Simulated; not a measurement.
# K2MgF4 (I4/mmm): relaxation for a chemical potential

Aim: the relaxed structure and energy per atom of K2MgF4 (I4/mmm), a reference for formation energies.

Main program and level: unnamed code; plane-wave PAW DFT, PBEsol; relaxation of a reference phase for chemical potentials; PAW set soft_1.

## 1. Starting point

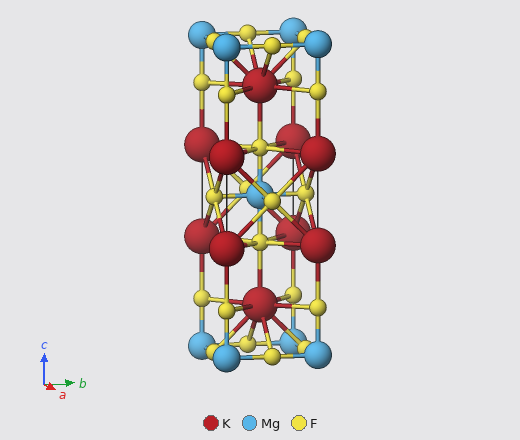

The starting structure, seen slightly off an axis (potassium red, magnesium blue, fluorine yellow). This picture shows the conventional cell, with its axes. Some periodic images of atoms are drawn too.

## 2. Reference phase

Lattice and positions are set free, within the symmetry that the program keeps.

The input, pbesol/input.yaml:

```yaml
crystal:
  lattice:
    - [-1.9767771, 1.9767771, 6.5601512]
    - [1.9767771, -1.9767771, 6.5601512]
    - [1.9767771, 1.9767771, -6.5601512]
  atoms:
    - { symbol: K, position: [0.6476623, 0.6476623, 0.0] }
    - { symbol: K, position: [0.3523377, 0.3523377, 0.0] }
    - { symbol: Mg, position: [0.0, 0.0, 0.0] }
    - { symbol: F, position: [0.5, 0.0, 0.5] }
    - { symbol: F, position: [0.0, 0.5, 0.5] }
    - { symbol: F, position: [0.84752808, 0.84752808, 0.0] }
    - { symbol: F, position: [0.15247192, 0.15247192, 0.0] }
basis:
  ecutwfc: 420
  xc_grid: 2
hamiltonian:
  xc: pbesol
  pseudopotentials: { kind: paw, paw: { folder: soft_1 }, xc_functional: pbe }
kpoints:
  mp_grid: { grid: [9, 9, 9] }
scf:
  occupations: { method: fermi_dirac, width: 0.01 }
  max_iter: 150
output:
  forces: true
  stress: true
relax:
  f_tol: 0.01
  max_steps: 60
  cell: {}
checkpoint:
  write: "../pbesol.run"
  compress: false
  write_wavefunctions: false
  write_every: 100000
```

Run with:

```
> dft run input.yaml --threads 4 --pin off --max-ram 7536MiB --backend cpu --events-out ev --progress --plain --runs-dir out
```

Numbers of over 12 decimals in the logs are rounded to 6 here.

Output:

```text
[... repeated set-up lines and file paths are left out, and long positions are rounded to six places ...]
basis.fft_grid_basis auto: the FFT boxes are laid along the combinations [[1, 0, 1], [0, 1, 1], [0, 0, 1]] of the cell's own vectors, 3.954, 3.954 and 7.131 Å long. The dense box has 27×27×48 points. [...]
Engine: dft, aarch64-unknown-linux-gnu
Pseudopotentials: kind: paw
Pseudopotential: K, paw, valence charge 9, recommended cutoff 420 eV (normal), soft_1/K.paw
Pseudopotential: Mg, paw, valence charge 10, recommended cutoff 420 eV (normal), soft_1/Mg.paw
Pseudopotential: F, paw, valence charge 7, recommended cutoff 420 eV (normal), soft_1/F.paw
Functional definition: PBEsol
  exchange = pbesol_x
  correlation = pbesol_c
Crystal: 7 atoms, lattice volume = 102.539 Å³
Basis set: ecut = 420 eV, 2009 PW (Γ), FFT grids on a1+a3, a2+a3, a3, exchange–correlation on 54×54×96 points (8 copies of the dense FFT grid, shifted against one another)
Bands: 35, of which v1, the nominal top of the filled ones, is band 28 counted from 1 (27 counted from 0)
Symmetry: 16 space group operations
Space group: I4/mmm (ITA 139), of the structure as read, at distance tolerance 4.7e-5 Å
k-points: 75 of 729
Non-local potential: K, projectors of the file, l = 0: 3, l = 1: 2, l = 2: 2
Non-local potential: Mg, projectors of the file, l = 0: 3, l = 1: 2, l = 2: 1
Non-local potential: F, projectors of the file, l = 0: 2, l = 1: 2, l = 2: 1
PAW form: soft (Blöchl's): semilocal exchange-correlation on the pseudo side does not see the compensation charge
PAW frozen core: K, regenerated for the run's functional, and the local potential with it (the file was generated under x = pbe(κ = 0.804, μ = 0.219515), c = pbe(β = 0.066725))
PAW frozen core: Mg, regenerated for the run's functional, and the local potential with it (the file was generated under x = pbe(κ = 0.804, μ = 0.219515), c = pbe(β = 0.066725))
PAW frozen core: F, regenerated for the run's functional, and the local potential with it (the file was generated under x = pbe(κ = 0.804, μ = 0.219515), c = pbe(β = 0.066725))
PAW one-centre angular grid: K, 110 points (default); XC on 64 Gauss nodes
PAW one-centre angular grid: Mg, 110 points (default); XC on 64 Gauss nodes
PAW one-centre angular grid: F, 110 points (default); XC on 64 Gauss nodes
Initial density: superposition of atomic densities (chi_scale 0.1, normalization cell, long waves kept (reshape's long-wave potential 0.24 eV rms))
Initial wavefunctions: pseudopotential atomic-orbital guess
Functional: x = pbesol(κ = 0.804, μ = 0.123457), c = pbesol(β = 0.046)
SCF iter   1: F=—  HF=-8163.723691 eV  |F-HF|=—  |Δ(HF+E_count)|=         —  Δρ=1.65e-1  dr2=2.38e1  ethr=3.10e-3  ⟨swp⟩=7.9  Hψ=13452  notcnv=0
preconditioner: auto → Resta (q_TF=auto, 2.467 Å⁻¹)  ε∞=3.6  [insulator: Δε(μ)=2.570 eV  Ē_g=14.961 eV  σ=0.010 eV  W_gap=1.00  n_scr=32 (ndim 8)  ℏωp=24.3 eV  f_vac=0.016  D(μ)=0.00/eV (n_scr^D=0)  ε∞_Penn≈3.6]
SCF iter   2: F=—  HF=-8157.303918 eV  |F-HF|=—  |Δ(HF+E_count)|=    6.42e0  Δρ=5.87e-2  dr2=2.41e0  ethr=3.10e-3  ⟨swp⟩=4.1  Hψ=7176  notcnv=0  defer=163
SCF iter   3: F=—  HF=-8156.791451 eV  |F-HF|=—  |Δ(HF+E_count)|=   5.12e-1  Δρ=2.15e-2  dr2=6.25e-1  ethr=3.10e-3  ⟨swp⟩=2.3  Hψ=4207  notcnv=0  defer=163
SCF iter   4: F=—  HF=-8156.654157 eV  |F-HF|=—  |Δ(HF+E_count)|=   1.37e-1  Δρ=7.20e-3  dr2=6.53e-2  ethr=1.12e-3  ⟨swp⟩=3.7  Hψ=5106  notcnv=0  defer=162
SCF iter   5: F=—  HF=-8156.649967 eV  |F-HF|=—  |Δ(HF+E_count)|=   4.19e-3  Δρ=4.48e-3  dr2=1.18e-2  ethr=1.17e-4  ⟨swp⟩=4.0  Hψ=4821  notcnv=0  defer=162
SCF iter   6: F=—  HF=-8156.649031 eV  |F-HF|=—  |Δ(HF+E_count)|=   9.36e-4  Δρ=7.42e-4  dr2=3.95e-4  ethr=2.11e-5  ⟨swp⟩=2.7  Hψ=5300  notcnv=0  defer=160
SCF iter   7: F=—  HF=-8156.649623 eV  |F-HF|=—  |Δ(HF+E_count)|=   5.92e-4  Δρ=1.43e-4  dr2=1.62e-5  ethr=7.06e-7  ⟨swp⟩=3.0  Hψ=4862  notcnv=0  defer=160
SCF iter   8: F=—  HF=-8156.649359 eV  |F-HF|=—  |Δ(HF+E_count)|=   2.65e-4  Δρ=3.45e-5  dr2=1.36e-6  ethr=2.89e-8  ⟨swp⟩=2.0  Hψ=4780  notcnv=0  defer=160
SCF iter   9: F=—  HF=-8156.649362 eV  |F-HF|=—  |Δ(HF+E_count)|=   3.17e-6  Δρ=7.97e-6  dr2=1.10e-7  ethr=2.43e-9  ⟨swp⟩=2.0  Hψ=3836  notcnv=0  defer=160
SCF iter  10: F=-8156.649362 eV  HF=-8156.649362 eV  |F-HF|=3.33e-9  |Δ(HF+E_count)|=   1.85e-7  Δρ=1.91e-6  dr2=4.30e-9  ethr=1.79e-10  ⟨swp⟩=4.0  Hψ=8925  notcnv=0
SCF 1 converged in 10 iterations: F = -8156.649362 eV  dr2 = 4.30e-9
  greatest PAW one-centre occupation: 1.000 electrons in one spin orbital (limit 2), on the Mg atom at site 2 (counted from 0), in its partial waves of l = 0
relax step   1: F+E_penalty+E_count = -8156.64936194 eV  Δ(F+E_penalty+E_count) = +0.000e0 eV  max|allowed force component| = 5.485e-2 eV/Å  Δτ_max = 0.0000 Å  P = +0.491 GPa  Ω = 102.539 Å³  (10 SCF iters, dr2 threshold 1.00e-7 eV, accepted)
[... the SCF cycles and remarks between the steps are left out from here to the last step ...]
relax step   2: F+E_penalty+E_count = -8156.65009998 eV  Δ(F+E_penalty+E_count) = -7.380e-4 eV  max|allowed force component| = 2.233e-2 eV/Å  Δτ_max = 0.0036 Å  P = +0.279 GPa  Ω = 102.844 Å³  energy of the carried Pulay correction = -5.431e-4 eV  (5 SCF iters, dr2 threshold 7.00e-7 eV, accepted)
relax step   3: F+E_penalty+E_count = -8156.64952158 eV  Δ(F+E_penalty+E_count) = +5.784e-4 eV  max|allowed force component| = 2.867e-2 eV/Å  Δτ_max = 0.0064 Å  P = -0.086 GPa  Ω = 103.419 Å³  energy of the carried Pulay correction = -1.562e-3 eV  (5 SCF iters, dr2 threshold 3.26e-7 eV, accepted)
relax step   4: F+E_penalty+E_count = -8156.64994878 eV  Δ(F+E_penalty+E_count) = -4.272e-4 eV  max|allowed force component| = 9.365e-3 eV/Å  Δτ_max = 0.0066 Å  P = -0.015 GPa  Ω = 103.291 Å³  energy of the carried Pulay correction = -1.336e-3 eV  (6 SCF iters, dr2 threshold 5.14e-8 eV, accepted)
Initial wavefunctions: pseudopotential atomic-orbital guess (no wavefunctions were taken with the density)
iter 1 solved again at ethr=7.36e-8 eV; its pass at ethr=3.10e-3 eV (dr2=4.12e-5 eV) is discarded
SCF iter   1: F=—  HF=-8156.651496 eV  |F-HF|=—  |Δ(HF+E_count)|=         —  Δρ=1.25e-4  dr2=8.77e-7  ethr=7.36e-8  ⟨swp⟩=3.3  Hψ=20595  notcnv=0
SCF iter   2: F=—  HF=-8156.651390 eV  |F-HF|=—  |Δ(HF+E_count)|=   1.06e-4  Δρ=6.11e-5  dr2=2.50e-7  ethr=1.57e-9  ⟨swp⟩=2.0  Hψ=4726  notcnv=0
SCF iter   3: F=—  HF=-8156.651442 eV  |F-HF|=—  |Δ(HF+E_count)|=   5.22e-5  Δρ=2.34e-5  dr2=3.12e-8  ethr=4.46e-10  ⟨swp⟩=2.1  Hψ=3705  notcnv=0
SCF iter   4: F=—  HF=-8156.651450 eV  |F-HF|=—  |Δ(HF+E_count)|=   8.25e-6  Δρ=1.44e-6  dr2=8.94e-10  ethr=5.57e-11  ⟨swp⟩=2.0  Hψ=4363  notcnv=0
SCF iter   5: F=—  HF=-8156.651450 eV  |F-HF|=—  |Δ(HF+E_count)|=  5.91e-10  Δρ=4.48e-7  dr2=8.01e-11  ethr=1.60e-12  ⟨swp⟩=2.0  Hψ=4297  notcnv=0
SCF iter   6: F=-8156.651450 eV  HF=-8156.651450 eV  |F-HF|=4.46e-11  |Δ(HF+E_count)|=  7.15e-10  Δρ=1.32e-7  dr2=7.35e-12  ethr=1.00e-12  ⟨swp⟩=4.0  Hψ=8758  notcnv=0
SCF 5 converged in 6 iterations: F = -8156.651450 eV  dr2 = 7.35e-12
relax step   5: F+E_penalty+E_count = -8156.65145045 eV  Δ(F+E_penalty+E_count) = -1.502e-3 eV  max|allowed force component| = 9.373e-3 eV/Å  Δτ_max = 0.0000 Å  P = +0.015 GPa  Ω = 103.291 Å³  stress off target by 3.59e-2 GPa  SCF on the basis re-selected at this cell (its energy is not comparable with the rows above)  (6 SCF iters)
basis re-selected at this cell: Δ(F+E_penalty+E_count) = -1.502e-3 eV, ΔP = +0.031 GPa vs the last step (what re-selecting the basis moved, of the pressure what is left beyond the Pulay correction that the steps carried, after the strain that the cell walked [...]
SCF converged after 6 iterations
Free energy (F): -8156.651450 eV
Harris-Foulkes:  -8156.651450 eV  (|F-HF|=4.46e-11)
Internal energy: -8156.651450 eV  (E = F + TS)
E sigma→0 (E₀):  -8156.651450 eV
Fermi energy:    5.362287 eV
--- Per-component energies (eV) ---
  E_band       = -643.489619
  E_kinetic    = 1375.314357
  E_local      = -5504.189452  (includes V_loc(G=0)·N_el)
  E_nonlocal   = 571.998233
  E_hartree    = 2032.384235
  E_xc         = -601.381411
  E_vxc        = -759.531076  (∫ρ·V_xc dr)
  E_paw        = -2605.945647  (= ΣΔE_a)
  E_vpaw       = -391.852856  (= ΣTr[D̂ρ^β])
  E_aug_tail   = 0.002705  (compensation charges beyond the density's cutoff)
  E_ewald      = -3425.278874
  E_core_change = 0.444404  (= ΣΔE_core)
  E_smearing   = -0.000000  (= −TS)
  E_closure    = 0.000000  (closes the sum)
  Σ components = -8156.651450   (vs F -8156.651450, Δ=0.00e0)
--- Forces (eV/Å), atoms counted from 1 ---
  atom   1  K     -0.00000000    -0.00000000     0.00393664
  atom   2  K     -0.00000000    -0.00000000    -0.00393664
  atom   3  Mg    -0.00000000     0.00000000    -0.00000000
  atom   4  F      0.00000000     0.00000000     0.00000000
  atom   5  F      0.00000000     0.00000000     0.00000000
  atom   6  F      0.00000000     0.00000000     0.00937339
  atom   7  F     -0.00000000     0.00000000    -0.00937339
  max |Σ_I F_I| component: 1.73e-18 eV/Å
--- Stress (GPa, compression-positive) ---
        0.035881      -0.000000      -0.000000
       -0.000000       0.035881       0.000000
       -0.000000       0.000000      -0.026467
  P = ⅓ Tr σ = 0.0151 GPa (0.151 kbar)
--- Relaxed structure (4 steps of the walk, 4 accepted, 1 SCFs on fresh bases) ---
  F+E_penalty+E_count = -8156.65145045 eV   max|allowed force component| = 9.373e-3 eV/Å   (the final SCF, on the basis selected at the relaxed cell)
  cell:  # Å, volume = 103.2914 Å³
    - [-1.985735, 1.985735, 6.548799]
    - [1.985735, -1.985735, 6.548799]
    - [1.985735, 1.985735, -6.548799]
  atoms:
    - { symbol: K, position: [0.647451, 0.647451, 0] }
    - { symbol: K, position: [0.352549, 0.352549, 0] }
    - { symbol: Mg, position: [0, 0, 0] }
    - { symbol: F, position: [0.5, 0, 0.5] }
    - { symbol: F, position: [0, 0.5, 0.5] }
    - { symbol: F, position: [0.846958, 0.846958, 0] }
    - { symbol: F, position: [0.153042, 0.153042, 0] }
```

Run time: 19 s. Hardware: 4 threads of Arm Neoverse V1, shared host; peak memory 0.53 GiB.

The steps of the relaxation:

| step | energy less that of the first step (eV) | largest force component (eV/Å) | pressure (GPa) | volume (Å³) |
| --- | --- | --- | --- | --- |
| 1 | 0.0000 | 0.0548 | 0.49 | 102.54 |
| 2 | -0.0007 | 0.0223 | 0.28 | 102.84 |
| 3 | -0.0002 | 0.0287 | -0.09 | 103.42 |
| 4 | -0.0006 | 0.0094 | -0.02 | 103.29 |
| 5* | -0.0021 | 0.0094 | 0.02 | 103.29 |

Relaxation steps marked * repeat the geometry before them on a plane-wave basis chosen anew for their cell, so energy and pressure can jump there.

Forces are held to the 16 operations that the run works with; a distortion that breaks them can't arise in this run.

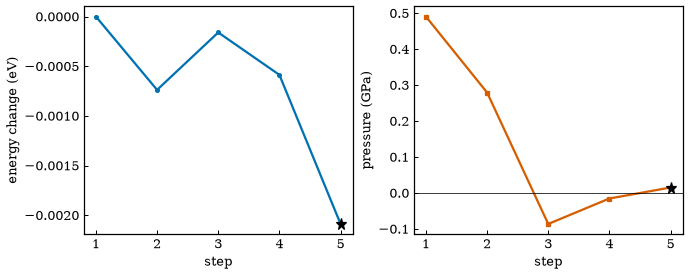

Energy and pressure along the relaxation. Stars mark steps on a basis chosen anew.

| conventional cell, symmetrised | before | after | change |
| --- | --- | --- | --- |
| a (Å) | 3.954 | 3.971 | +0.5 % |
| b (Å) | 3.954 | 3.971 | +0.5 % |
| c (Å) | 13.120 | 13.098 | -0.2 % |
| volume (Å³/atom) | 14.65 | 14.76 | +0.7 % |

The relaxed structure:

```xyz
7
Lattice="-1.9857 1.9857 6.5488 1.9857 -1.9857 6.5488 1.9857 1.9857 -6.5488" Properties=species:S:1:pos:R:3 pbc="T T T"
K     0.0000    0.0000    8.4800
K     0.0000    0.0000    4.6176
Mg    0.0000    0.0000    0.0000
F     0.0000    1.9857    0.0000
F     1.9857    0.0000    0.0000
F     0.0000    0.0000   11.0931
F     0.0000    0.0000    2.0045
```

Numbers from this step:

* energy per atom on the program's zero: -1165.2359 eV

The relaxation ends with a largest force component of 0.0094 eV/Å and a pressure of 0.02 GPa.

## 3. What came out

```yaml
formation_energy_from_k_bcc_mg_hcp_and_f_f2_molecule: -3.133 eV/atom
volume_per_atom_start_and_end: 14.65 and 14.76 Å³
cell_vectors_at_the_end_lengths: 7.126, 7.126, 7.126 Å
```

**Reading.** The cell grew by 0.7 % in volume. First to last step the energy falls by 0.002 eV, across changes of basis; the largest move, 0.007 Å, is that of F7 and 1 other atom alike. The energy per atom is on the program's own zero and has a meaning only in differences between runs alike.

[Logs are printed without paths, hosts, clocks, repeated set-up lines and the standing remarks that a program may print on its own settings, such as how far it seeks lower states.]

[Elemental Th, Pa, Ac and Ra were run at their measured lattice, without relaxation.]

[Hosts, paths, dates, database ids (printed as entryN), source tags and the programs' standing remarks are cut or masked in the printed files.]
